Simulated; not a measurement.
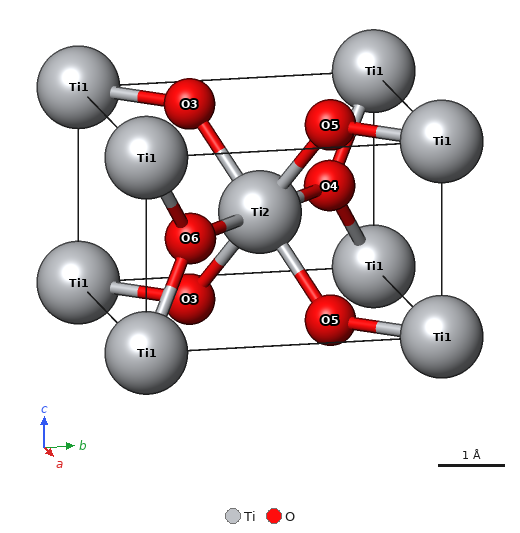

Fig. 1: The structure (ball-and-stick view of the cell of the calculation, seen slightly off an axis; atoms are numbered from 1 in the order of the input). An atom can appear more than once, as a periodic image.

## Field-gradient calculation of TiO$_{2}$

TiO$_{2}$ (P4₂/mnm, 6 atoms in the cell), computed with DFT, LDA, PAW with the program's default frozen-core files, scalar-relativistic, no spin polarisation.

The structure derives from an entry of the Crystallography Open Database. It belongs to a series of runs on one base structure; here: zz strain of +3 %, PAW files. Figures and captions count atoms from 1; the log counts them from 0 in places.

**Input**
```yaml
crystal:
  lattice:
    - [4.594, 0.0, 0.0]
    - [0.0, 4.594, 0.0]
    - [0.0, 0.0, 3.04777]
  atoms:
    - { symbol: Ti, position: [0.0, 0.0, 0.0] }
    - { symbol: Ti, position: [0.5, 0.5, 0.5] }
    - { symbol: O, position: [0.306, 0.306, 0.0] }
    - { symbol: O, position: [0.194, 0.806, 0.5] }
    - { symbol: O, position: [0.694, 0.694, 0.0] }
    - { symbol: O, position: [0.806, 0.194, 0.5] }
kpoints:
  mp_grid: { grid: [7, 7, 10] }
scf:
  occupations: { method: fermi_dirac, width: 0.05 }
hamiltonian:
  xc: lda
  pseudopotentials: { kind: paw }
output:
  forces: true
  stress: true
  eigenvalues: true
  efg: { contact_densities: true }
  write_density: true
  write_potential: true
  elf: true
  volumetric_format: npy
```

Machine: 2 threads of Arm Neoverse V1, 24 GiB of memory available, shared host.

Launch command:
```bash
dft run input.yaml --threads 2 --pin off --max-ram 8192MiB --backend cpu --events-out ev --progress --plain --runs-dir out
```

**Output**
```
Engine: dft, aarch64-unknown-linux-gnu
Pseudopotentials: kind: paw
Pseudopotential: Ti, paw, valence charge 12, recommended cutoff 420 eV (normal), Ti.paw
Pseudopotential: O, paw, valence charge 6, recommended cutoff 420 eV (normal), O.paw
Functional definition: SPW92
  exchange = slater_x
  correlation = pw_c
Crystal: 6 atoms, lattice volume = 64.323 Å³
Basis set: ecut = 420 eV, 1235 PW (Γ)
Bands: 30, of which v1, the nominal top of the filled ones, is band 24 counted from 1 (23 counted from 0)
Symmetry: 16 space group operations
Space group: P42/mnm (ITA 136), of the structure as read, at distance tolerance 4.0e-5 Å
k-points: 60 of 490
Non-local potential: Ti, projectors of the file, l = 0: 3, l = 1: 2, l = 2: 3, l = 3: 1
Non-local potential: O, projectors of the file, l = 0: 2, l = 1: 2, l = 2: 1
PAW form: soft (Blöchl's): semilocal exchange-correlation on the pseudo side does not see the compensation charge
PAW frozen core: Ti, regenerated for the run's functional, and the local potential with it (the file was generated under x = pbe(κ = 0.804, μ = 0.2195149727645171), c = pbe(β = 0.06672455060314922))
PAW frozen core: O, regenerated for the run's functional, and the local potential with it (the file was generated under x = pbe(κ = 0.804, μ = 0.2195149727645171), c = pbe(β = 0.06672455060314922))
PAW one-centre angular grid: Ti, 590 points (default); XC on 64 Gauss nodes
PAW one-centre angular grid: O, 110 points (default); XC on 64 Gauss nodes
Initial density: superposition of atomic densities (neutral atoms: chi_scale 0, normalization atom), corrected by the library's trained network
Initial wavefunctions: pseudopotential atomic-orbital guess
Functional: x = slater, c = lda
SCF iter   1: F=—  HF=-7130.204093 eV  |F-HF|=—  |Δ(HF+E_count)|=         —  Δρ=2.28e-2  dr2=3.22e-1  ethr=1.77e-3  ⟨swp⟩=4.8  Hψ=7183  notcnv=0
preconditioner: auto → Resta (q_TF=auto, 2.598 Å⁻¹)  ε∞=9.6  [insulator: Δε(μ)=1.470 eV  Ē_g=8.927 eV  σ=0.050 eV  W_gap=1.00  n_scr=18 (ndim 8)  ℏωp=26.2 eV  f_vac=0.016  D(μ)=0.00/eV (n_scr^D=0)  ε∞_Penn≈9.6]
SCF iter   2: F=—  HF=-7130.157882 eV  |F-HF|=—  |Δ(HF+E_count)|=   4.62e-2  Δρ=1.31e-2  dr2=8.90e-2  ethr=6.70e-4  ⟨swp⟩=2.1  Hψ=3289  notcnv=0  defer=40
SCF iter   3: F=—  HF=-7130.142127 eV  |F-HF|=—  |Δ(HF+E_count)|=   1.58e-2  Δρ=3.76e-3  dr2=6.58e-3  ethr=1.85e-4  ⟨swp⟩=2.0  Hψ=2791  notcnv=0  defer=40
SCF iter   4: F=—  HF=-7130.140315 eV  |F-HF|=—  |Δ(HF+E_count)|=   1.81e-3  Δρ=8.12e-4  dr2=3.36e-4  ethr=1.37e-5  ⟨swp⟩=2.1  Hψ=3352  notcnv=0  defer=40
SCF iter   5: F=—  HF=-7130.140277 eV  |F-HF|=—  |Δ(HF+E_count)|=   3.76e-5  Δρ=1.55e-4  dr2=1.84e-5  ethr=7.00e-7  ⟨swp⟩=2.5  Hψ=2592  notcnv=0  defer=40
SCF iter   6: F=—  HF=-7130.140279 eV  |F-HF|=—  |Δ(HF+E_count)|=   1.62e-6  Δρ=5.41e-5  dr2=1.64e-6  ethr=3.83e-8  ⟨swp⟩=2.5  Hψ=2956  notcnv=0  defer=40
SCF iter   7: F=-7130.140279 eV  HF=-7130.140279 eV  |F-HF|=1.72e-8  |Δ(HF+E_count)|=   1.23e-7  Δρ=1.01e-5  dr2=7.18e-8  ethr=2.08e-10  ⟨swp⟩=8.8  Hψ=11969  notcnv=0
SCF 1 converged in 7 iterations: F = -7130.140279 eV  dr2 = 7.18e-8
  greatest PAW one-centre occupation: 0.999 electrons in one spin orbital (limit 2), on the Ti atom at site 1 (counted from 0), in its partial waves of l = 0
```

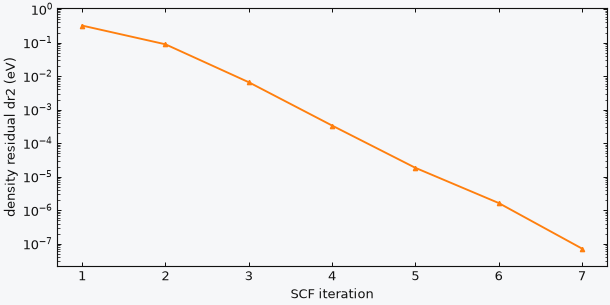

Fig. 2: Convergence of the self-consistent field: density residual dr2 against the SCF iteration. The residual falls at every step.

```
SCF converged after 7 iterations
Free energy (F): -7130.140279 eV
Harris-Foulkes:  -7130.140279 eV  (|F-HF|=1.72e-8)
Internal energy: -7130.140279 eV  (E = F + TS)
E sigma→0 (E₀):  -7130.140279 eV
Fermi energy:    9.225107 eV
--- Per-component energies (eV) ---
  E_band       = -420.100712
  E_kinetic    = 1234.764025
  E_local      = -3119.139354  (includes V_loc(G=0)·N_el)
  E_nonlocal   = 211.254131
  E_hartree    = 1174.659786
  E_xc         = -483.587470
  E_vxc        = -616.540156  (∫ρ·V_xc dr)
  E_paw        = -2579.528107  (= ΣΔE_a)
  E_vpaw       = -479.770955  (= ΣTr[D̂ρ^β])
  E_aug_tail   = 0.010198  (compensation charges beyond the density's cutoff)
  E_ewald      = -3569.613074
  E_core_change = 1.039587  (= ΣΔE_core)
  E_smearing   = -0.000000  (= −TS)
  E_closure    = 0.000000  (closes the sum)
  Σ components = -7130.140279   (vs F -7130.140279, Δ=0.00e0)
--- Forces (eV/Å), atoms counted from 1 ---
  atom   1  Ti     0.00000000     0.00000000     0.00000000
  atom   2  Ti     0.00000000     0.00000000    -0.00000000
  atom   3  O      0.01151741     0.01151741    -0.00000000
  atom   4  O     -0.01151741     0.01151741     0.00000000
  atom   5  O     -0.01151741    -0.01151741     0.00000000
  atom   6  O      0.01151741    -0.01151741    -0.00000000
  max |Σ_I F_I| component: 5.20e-18 eV/Å
--- Stress (GPa, compression-positive) ---
      -11.334221       0.000000       0.000000
        0.000000     -11.334221       0.000000
        0.000000       0.000000     -23.277363
  P = ⅓ Tr σ = -15.3153 GPa (-153.153 kbar)
--- PAW observables at the nuclei: V_zz in 10²¹ V/m², potentials from the cell's mean, atoms counted from 1 ---
  atom   1  Ti V_zz =    +1.980021   η = 0.8921   by run symmetry: allowed
            electrostatic potential = -2526.178793 V   contact ρ = 56425.857024 e/Å³
  atom   2  Ti V_zz =    +1.980021   η = 0.8921   by run symmetry: allowed
            electrostatic potential = -2526.178793 V   contact ρ = 56425.857024 e/Å³
  atom   3  O  V_zz =    -2.227976   η = 0.7572   by run symmetry: allowed
            electrostatic potential = -623.781658 V   contact ρ = 2125.330587 e/Å³
  atom   4  O  V_zz =    -2.227976   η = 0.7572   by run symmetry: allowed
            electrostatic potential = -623.781658 V   contact ρ = 2125.330587 e/Å³
  atom   5  O  V_zz =    -2.227976   η = 0.7572   by run symmetry: allowed
            electrostatic potential = -623.781658 V   contact ρ = 2125.330587 e/Å³
  atom   6  O  V_zz =    -2.227976   η = 0.7572   by run symmetry: allowed
            electrostatic potential = -623.781658 V   contact ρ = 2125.330587 e/Å³
--- Band table (eV; the first three rows and the last of 60) ---
  k-point 0: bands = ["-48.0326", "-48.0162", "-24.6369", "-24.6369", "-24.4851", "-24.4851", "-24.4805", "-24.4454", "-9.4534", "-8.2612", "-7.5264", "-7.5264", "2.6546", "3.1073", "3.5472", "4.5334", "4.5334", "5.9191", "5.9191", "6.2266", "7.5961", "7.9690", "7.9690", "8.4011", "10.1225", "10.4524", "10.5463", "10.6248", "10.6248", "12.5856"]
  k-point 1: bands = ["-48.0293", "-48.0137", "-24.6278", "-24.6278", "-24.5150", "-24.4842", "-24.4842", "-24.4820", "-9.3560", "-8.2098", "-7.5712", "-7.5712", "2.7878", "3.2060", "3.6559", "4.4565", "4.4565", "5.9520", "6.0956", "6.0956", "7.1986", "7.7620", "7.7620", "8.3377", "10.3526", "10.4946", "10.5286", "10.7741", "10.7741", "12.6144"]
  k-point 2: bands = ["-48.0206", "-48.0073", "-24.6039", "-24.6029", "-24.6029", "-24.5770", "-24.4825", "-24.4825", "-9.0888", "-8.0845", "-7.6879", "-7.6879", "3.1532", "3.4668", "3.9761", "4.3671", "4.3671", "5.3341", "6.3723", "6.4469", "6.4469", "7.2586", "7.2586", "8.0840", "10.4326", "10.6599", "10.7632", "11.1197", "11.1197", "12.3940"]
  k-point 59: bands = ["-47.9940", "-47.9940", "-24.8254", "-24.8236", "-24.5120", "-24.5098", "-24.5072", "-24.5069", "-8.1630", "-8.0855", "-7.9409", "-7.8619", "3.5123", "3.6948", "3.8394", "3.9552", "4.8553", "4.9781", "5.8297", "5.8501", "7.0568", "7.1046", "7.6512", "7.7108", "10.5976", "10.8169", "11.1567", "11.1587", "11.4212", "11.6414"]
```

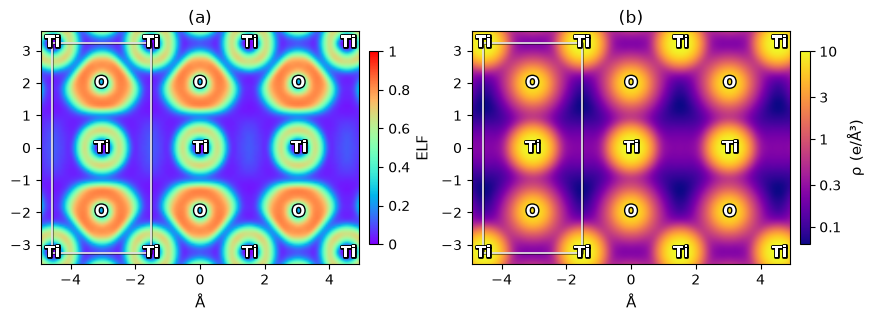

Fig. 3: (a) ELF; (b) valence charge density (pseudo) on the (110) plane of the conventional cell. Atoms in the plane: Ti and O. Ti–O (1.98 Å): ρ at the midpoint is about 0.68 e/Å³; the ELF is about 0.20 at the midpoint. Away from the nuclei the density in this plane falls to 0.06 e/Å³ at its lowest. The strong features right at Ti lie inside the PAW spheres (semicore, d or f shells) and say nothing about bonding. In a PAW calculation such maps are meaningful between the atoms, not at the nuclei.

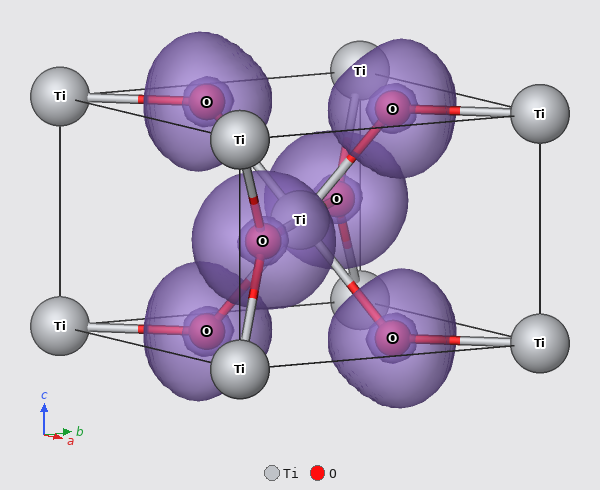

Fig. 4: Isosurface of the ELF at 0.65 (purple), seen at an oblique angle. Only the valence region is drawn (cores and ρ < 0.01 e/Å³ removed). Sticks mark near contacts. The outline is the cell set on symmetry axes. Values along the shortest contacts: Ti–O (1.98 Å): the ELF is about 0.20 at the midpoint.

**Results in brief**

```json
{"quantity": "outcome", "value": "converged"}
{"quantity": "space group (tolerance 0.01 Å)", "value": "P4₂/mnm (136)"}
{"quantity": "electrons treated", "value": "48"}
{"quantity": "free energy", "value": "−7130.1403 eV"}
{"quantity": "Fermi energy", "value": "9.225 eV"}
{"quantity": "pressure", "value": "−15.32 GPa"}
{"quantity": "field gradient V_zz (10²¹ V/m²)", "value": "Ti 1.98, Ti 1.98, O −2.23, O −2.23, O −2.23, O −2.23"}
{"quantity": "largest force (length of the vector)", "value": "0.016 eV/Å"}
{"quantity": "wall time", "value": "5.1 s (CPU time 9.7 s)"}
{"quantity": "peak memory", "value": "0.41 GiB"}
```
